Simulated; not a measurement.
# AlClH5NSi: single points with varied inputs, part 2 of 2

Gaussian basis; the settings change from run to run.

## Step 6: RPA/def2-TZVPD

The input, in.yaml:

```yaml
crystal:
  periodic: [false, false, false]
  atoms:
    - {symbol: Al, position_ang: [-0.281933, 1.778152, -0.082868]}
    - {symbol: N, position_ang: [-0.066043, 0.150049, 0.627803]}
    - {symbol: Si, position_ang: [0.099425, -1.348968, -0.174921]}
    - {symbol: Cl, position_ang: [2.053614, -2.019599, -0.192720]}
    - {symbol: H, position_ang: [-0.395095, 1.876354, -1.654357]}
    - {symbol: H, position_ang: [-0.363126, 3.000388, 0.916600]}
    - {symbol: H, position_ang: [0.026738, 0.104109, 1.635199]}
    - {symbol: H, position_ang: [-0.673921, -2.421825, 0.492035]}
    - {symbol: H, position_ang: [-0.311058, -1.164861, -1.583970]}
basis:
  gaussian: {orbitals: def2-TZVPD}
hamiltonian: {xc: {name: HF}}
correlation: {method: rpa}
```

Run with:

```sh
$ dft run in.yaml --threads 2 --pin off --events-out ev --progress --plain --max-ram 4352MiB
```

Output:

```text
Functional definition: HF
  name "HF"
  cite "Fock, Z. Phys. 61, 126 (1930) doi:10.1007/BF01340294"
  parent pbe
  exchange = exact_x
  correlation = 0
1421 factors; integrals over basis functions are off by at most 1.3e-3 eV
mean field evaluation 1: about -28510.7390 eV, gradient 3.9e1 eV
mean field evaluation 2: about -28510.8228 eV, gradient 3.9e1 eV
mean field evaluation 4: about -28514.2820 eV, gradient 3.4e0 eV
mean field evaluation 8: about -28514.3335 eV, gradient 1.9e-1 eV
mean field -28514.33372187 eV, -1047.8824365690 hartree, gradient 1.7e-6 eV, S^2 0.000000; 0 other end points of the search recorded, 0 dependent functions left out
16 core orbitals not correlated: weight in the atoms' cores, before any rotation towards them, 1.000 or more for the frozen orbitals, at most 0.000 for the correlated occupied ones
reference -28514.33372187 eV, -1047.8824365690 hartree; 12, 12 occupied and 186, 186 virtual orbitals, 1421 factors
Total energy: -28534.04404856 eV, -1048.6067777150 hartree
```

It took 4.7 s on 2 threads of Arm Neoverse V2, shared host; peak memory 0.52 GiB.

## Step 7: SPW92/cc-pVDZ

Edit in.yaml of step 6 so:

```diff
@@ -13,4 +13,3 @@
 basis:
-  gaussian: {orbitals: def2-TZVPD}
-hamiltonian: {xc: {name: HF}}
-correlation: {method: rpa}
+  gaussian: {orbitals: cc-pVDZ}
+hamiltonian: {xc: {name: SPW92}}
```

Same command.

Output:

```text
Functional definition: SPW92
  name "SPW92"
  cite "Dirac, Proc. Camb. Phil. Soc. 26, 376 (1930) doi:10.1017/S0305004100016108"
  cite "Slater, Phys. Rev. 81, 385 (1951) doi:10.1103/PhysRev.81.385"
  cite "Perdew & Wang, Phys. Rev. B 45, 13244 (1992) doi:10.1103/PhysRevB.45.13244"
  exchange = slater_x
  correlation = pw_c
1243 factors; their error is unknown
mean field evaluation 1: about -28446.9739 eV, gradient 6.8e1 eV
mean field evaluation 2: about -28395.0997 eV, gradient 1.4e2 eV
mean field evaluation 4: about -28456.4734 eV, gradient 9.2e0 eV
mean field evaluation 8: about -28456.7266 eV, gradient 1.6e-1 eV
mean field evaluation 16: about -28456.6755 eV, gradient 1.0e-4 eV
mean field -28456.67549036 eV, -1045.7635356433 hartree, gradient 2.8e-5 eV, S^2 0.000000; 0 other end points of the search recorded, 0 dependent functions left out
reference -28456.67553343 eV, -1045.7635372260 hartree; 28, 28 occupied and 65, 65 virtual orbitals, 1243 factors
Total energy: -28456.67553343 eV, -1045.7635372260 hartree
```

It took 0.7 s on 2 threads of Arm Neoverse V2, shared host.

## Step 8: PBE-QIDH/6-31G*

This run has charge +1, multiplicity 2, atoms shaken by 0.03 Å, the search for lower states set to off.

The input, in.yaml:

```yaml
crystal:
  periodic: [false, false, false]
  atoms:
    - {symbol: Al, position_ang: [-0.299479, 1.779618, -0.094528]}
    - {symbol: N, position_ang: [-0.096241, 0.152180, 0.547489]}
    - {symbol: Si, position_ang: [0.137500, -1.390016, -0.130704]}
    - {symbol: Cl, position_ang: [2.031822, -1.987598, -0.213853]}
    - {symbol: H, position_ang: [-0.358759, 1.894707, -1.580877]}
    - {symbol: H, position_ang: [-0.332848, 3.012002, 0.891557]}
    - {symbol: H, position_ang: [0.040488, 0.096225, 1.632473]}
    - {symbol: H, position_ang: [-0.684018, -2.433979, 0.502742]}
    - {symbol: H, position_ang: [-0.295559, -1.151505, -1.581753]}
basis:
  gaussian: {orbitals: "6-31G*"}
total_charge: 1
magnetization: {spin_polarized: true, initial_magnetization: 1}
hamiltonian: {xc: {name: PBE-QIDH}}
scf: {lower_state_search: off}
output: {forces: true}
```

Launched as before.

Output:

```text
Functional definition: PBE-QIDH
  name "PBE-QIDH"
  cite "Brémond, Sancho-García, Pérez-Jiménez & Adamo, J. Chem. Phys. 141, 031101 (2014) doi:10.1063/1.4890314"
  cite "Perdew, Burke & Ernzerhof, Phys. Rev. Lett. 77, 3865 (1996) doi:10.1103/PhysRevLett.77.3865"
  parameter a = 3^(-1/3)
  parameter c = 1/3
  exchange = (1 - a)*pbe_x + a*exact_x
  correlation = (1 - c)*pbe_c + c*(mp2_os + mp2_ss)
these checks for a lower state are left out or cut short: starts, cluster_reference, orbital_swaps, neighbouring_geometries, increment
790 factors; integrals over basis functions are off by at most 9.9e-4 eV
mean field evaluation 1: about -28524.2436 eV, gradient 4.2e1 eV
mean field evaluation 2: about -28524.2953 eV, gradient 4.2e1 eV
mean field evaluation 4: about -28531.7800 eV, gradient 1.1e1 eV
mean field evaluation 8: about -28532.5978 eV, gradient 3.4e-1 eV
mean field evaluation 16: about -28533.5398 eV, gradient 6.8e0 eV
mean field -28533.88583411 eV, -1048.6009634409 hartree, gradient 1.7e-6 eV, S^2 0.756718; 0 other end points of the search recorded, 0 dependent functions left out
16 core orbitals not correlated: weight in the atoms' cores, before any rotation towards them, 1.000 or more for the frozen orbitals, at most 0.000 for the correlated occupied ones
reference -28533.88584801 eV, -1048.6009639518 hartree; 12, 11 occupied and 54, 55 virtual orbitals, 790 factors
second order -11.85988901 eV of doubles, -0.00000000 eV of singles
the calculation of the forces begins
Total energy: -28537.83914435 eV, -1048.7462449126 hartree
Atom 0 at    -0.299479     1.779618    -0.094528 Å, force    -0.543265     4.692658    -0.704487 eV/Å
Atom 1 at    -0.096241     0.152180     0.547489 Å, force     0.922826    -1.297289     6.053191 eV/Å
Atom 2 at     0.137500    -1.390016    -0.130704 Å, force    -0.864855    -3.583187    -4.361398 eV/Å
Atom 3 at     2.031822    -1.987598    -0.213853 Å, force     0.711359     0.304083     0.475056 eV/Å
Atom 4 at    -0.358759     1.894707    -1.580877 Å, force    -0.035889    -0.289144    -1.280923 eV/Å
Atom 5 at    -0.332848     3.012002     0.891557 Å, force     0.021425    -0.503188     0.222015 eV/Å
Atom 6 at     0.040488     0.096225     1.632473 Å, force    -0.351532     0.375880    -2.063241 eV/Å
Atom 7 at    -0.684018    -2.433979     0.502742 Å, force    -0.086220     0.433302     0.481601 eV/Å
Atom 8 at    -0.295559    -1.151505    -1.581753 Å, force     0.226152    -0.133115     1.178186 eV/Å
Dipole moment:    -0.669747     0.583580     0.588230 e Å
Checks for a lower state left out: starts, cluster_reference, orbital_swaps, neighbouring_geometries, increment
```

Run time: 9 s. Hardware: 2 threads of Arm Neoverse V2, shared host.

Largest force 6.259 eV/Å, ⟨S²⟩ 0.757.

## Step 9: RPA/def2-SVP

Set apart from the defaults: a grid of angular degree 47, a point charge of 1.00 e beside it.

The input, in.yaml:

```yaml
crystal:
  periodic: [false, false, false]
  atoms:
    - {symbol: Al, position_ang: [-0.281933, 1.778152, -0.082868]}
    - {symbol: N, position_ang: [-0.066043, 0.150049, 0.627803]}
    - {symbol: Si, position_ang: [0.099425, -1.348968, -0.174921]}
    - {symbol: Cl, position_ang: [2.053614, -2.019599, -0.192720]}
    - {symbol: H, position_ang: [-0.395095, 1.876354, -1.654357]}
    - {symbol: H, position_ang: [-0.363126, 3.000388, 0.916600]}
    - {symbol: H, position_ang: [0.026738, 0.104109, 1.635199]}
    - {symbol: H, position_ang: [-0.673921, -2.421825, 0.492035]}
    - {symbol: H, position_ang: [-0.311058, -1.164861, -1.583970]}
basis:
  gaussian: {orbitals: def2-SVP, final_grid: {core_spheres: 20, valence_spheres: 16, degree: 47}, point_charges: [{charge: 1.00, position_ang: [4.686, 0.979, 0.038]}]}
hamiltonian: {xc: {name: r2SCAN}}
correlation: {method: rpa}
```

Same command.

Output:

```text
Functional definition: r2SCAN
  name "r2SCAN"
  cite "Furness, Kaplan, Ning, Perdew & Sun, J. Phys. Chem. Lett. 11, 8208 (2020) doi:10.1021/acs.jpclett.0c02405"
  cite "Furness, Kaplan, Ning, Perdew & Sun, J. Phys. Chem. Lett. 11, 9248 (2020) doi:10.1021/acs.jpclett.0c03077"
  parent r2scan
  parameter k0 = 0.174
  parameter k1 = 0.065
  parameter a1 = 4.9479
  exchange = r2scan_x(k0 = k0, k1 = k1, a1 = a1)
  correlation = r2scan_c
883 factors; integrals over basis functions are off by at most 1.1e-3 eV
mean field evaluation 1: about -28551.1268 eV, gradient 6.0e1 eV
mean field evaluation 2: about -28551.1223 eV, gradient 6.0e1 eV
mean field evaluation 4: about -28557.8535 eV, gradient 1.6e1 eV
mean field evaluation 8: about -28558.6606 eV, gradient 2.2e-1 eV
mean field evaluation 16: about -28558.6614 eV, gradient 1.5e-5 eV
mean field -28558.66141397 eV, -1049.5114492073 hartree, gradient 3.4e-6 eV, S^2 0.000000; 0 other end points of the search recorded, 0 dependent functions left out
16 core orbitals not correlated: weight in the atoms' cores, before any rotation towards them, 1.000 or more for the frozen orbitals, at most 0.000 for the correlated occupied ones
reference -28502.47982021 eV, -1047.4468137181 hartree; 12, 12 occupied and 65, 65 virtual orbitals, 883 factors
Total energy: -28523.33620544 eV, -1048.2132717381 hartree
```

It took 5 s on 2 threads of Arm Neoverse V2, shared host.

## Step 10: The runs in one table

```csv
level,charge,multiplicity,geometry,functions,energy (eV),time
PBEsol/x2c-TZVPPall,0,1,"relaxed, point charge",227,-28494.494,3 s
B2PLYP/cc-pVTZ-DK,0,1,relaxed,202,-28629.780,15 s
B97M-V/def2-mTZVPP,0,1,relaxed,125,-28565.640,8.5 s
PBE0-DH/x2c-TZVPPall,0,1,relaxed,227,-28626.800,60 s
RPA/def2-TZVPD,0,1,relaxed,214,-28534.044,4.7 s
SPW92/cc-pVDZ,0,1,relaxed,93,-28456.676,0.7 s
PBE-QIDH/6-31G*,1,2,shaken,82,-28537.839,9 s
RPA/def2-SVP,0,1,"relaxed, point charge",93,-28523.336,5 s
```

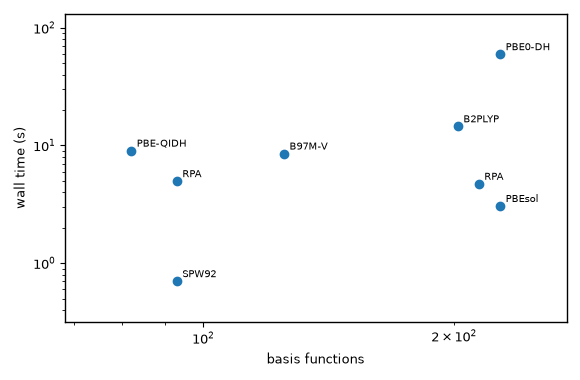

Wall time against the number of basis functions (shared host).

## Step 11: Outcome

The summary covers parts 1 to 2.

```
                                         quantity                       value
                                             runs                           8
                                         quickest        SPW92/cc-pVDZ, 0.7 s
                                          slowest  PBE0-DH/x2c-TZVPPall, 60 s
spread of total energies, same state and geometry                    173.1 eV
                  dipole, same state and geometry              1.82 to 1.88 D
```

**Reading.** PBE0-DH/x2c-TZVPPall took 85 times as long as SPW92/cc-pVDZ. The jobs differ in tasks and options as well as level. Total energies at one charge and spin differ by 173 eV between levels, so only differences within one level mean anything. Some of these runs are scalar-relativistic and others not, which shifts the totals of all-electron atoms past neon by eV; core potentials, where a basis has them, take the core out of the total altogether. At the PBE0-D4/def2-TZVP geometry and in the same state, runs without warnings or point charges leave forces up to 0.44 eV/Å (B2PLYP/cc-pVTZ-DK). At that geometry and state the dipole changes by 3 % between the lowest and highest value.
